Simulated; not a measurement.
Consider NaTaO3 (Pnma).

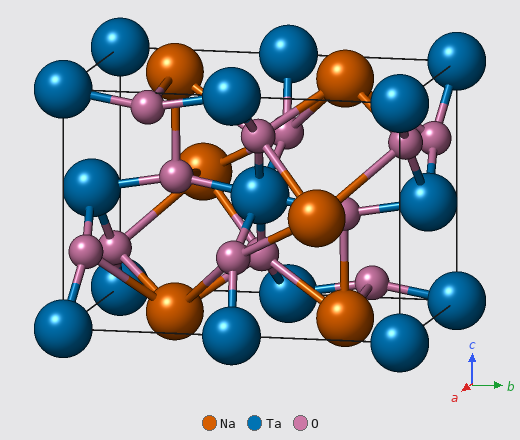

The structure (sodium orange, tantalum blue, oxygen pink). Bonds to atoms that aren't drawn are left out. Some periodic images of atoms are drawn too.

```
Na Ta O
1.0
     5.52120    0.00000    0.00000
     0.00000    7.78900    0.00000
     0.00000    0.00000    5.47680
Na Ta O
4 4 12
Cartesian
  2.8600 1.9472 0.0126
  2.6612 5.8417 5.4642
  5.4218 5.8417 2.7510
  0.0994 1.9472 2.7258
  0.0000 0.0000 0.0000
  0.0000 3.8945 0.0000
  2.7606 0.0000 2.7384
  2.7606 3.8945 2.7384
  5.4654 1.9472 5.1394
  0.0558 5.8417 0.3374
  2.8164 5.8417 2.4010
  2.7048 1.9472 3.0758
  1.5708 0.2415 1.1737
  3.9504 4.1360 4.3031
  1.1898 7.5475 3.9121
  4.3314 3.6530 1.5647
  3.9504 7.5475 4.3031
  1.5708 3.6530 1.1737
  4.3314 0.2415 1.5647
  1.1898 4.1360 3.9121
```

The cell and positions come from the Crystallography Open Database and are kept as given unless a step says otherwise. Spin-orbit coupling is left out unless a run names it. PAW set soft_2, made with PBE.

Gaps computed with an electronic-structure code without a self-energy: LDA 2.59 eV. The mean ε∞ by LDA perturbation theory is 5.30.

Q: What gap should G0W0 on LDA give (2×2×2 mesh, 982 empty bands, screening to 150 eV, default PAW files)?

About 3.99 eV: on its mesh the run moves the gap from 2.55 eV by +1.43 eV. One-shot corrections scale roughly with one over ε∞, here 0.19. Bands and cutoff are finite, so the gap is not at the basis limit. The miss can reach some tenths of an eV and take either sign; the mesh is an error of its own. The 2×2×2 mesh is coarse for this cell (its supercell is 11 Å along the shortest edge). The RPA ε∞ on it, from the LDA start, is 5.62, 6.14 and 6.42; such meshes misread the long-range screening, most where the gap is narrow. The many-body steps are scalar-relativistic: spin-orbit coupling is not in them.

Wall times of the underlying runs (LDA, NaTaO3, 20 atoms, cutoff 420 eV), all on 1 × NVIDIA GB200 (shared by up to 2 runs) with 24 threads of Arm Neoverse V2, shared host:

| run | k-mesh | empty bands | screening cutoff | frequencies | wall time |
| --- | --- | --- | --- | --- | --- |
| SCF and bands | 4×4×4 | – | – | – | 2.3 s |
| G0W0 | 2×2×2 | 982 | 150 eV | contour deformation | 14 s |
| dielectric response | 4×4×4 | – | – | – | 12 s |

[Paths, hosts, dates, memory and timing lines, banners, echoed tables and standing remarks are left out of the program output.]

[Logs are printed without paths, hosts, clocks, repeated set-up lines and the standing remarks that a program may print on its own settings, such as how far it seeks lower states.]

[Runs of the session that timed out or met a known fault of the program may be left out.]

[Cells called generated may have been cut or substituted from an entry of the Crystallography Open Database or the Materials Project.]

[Hosts, paths, dates, database ids (printed as entryN), source tags and the programs' standing remarks are cut or masked in the printed files.]
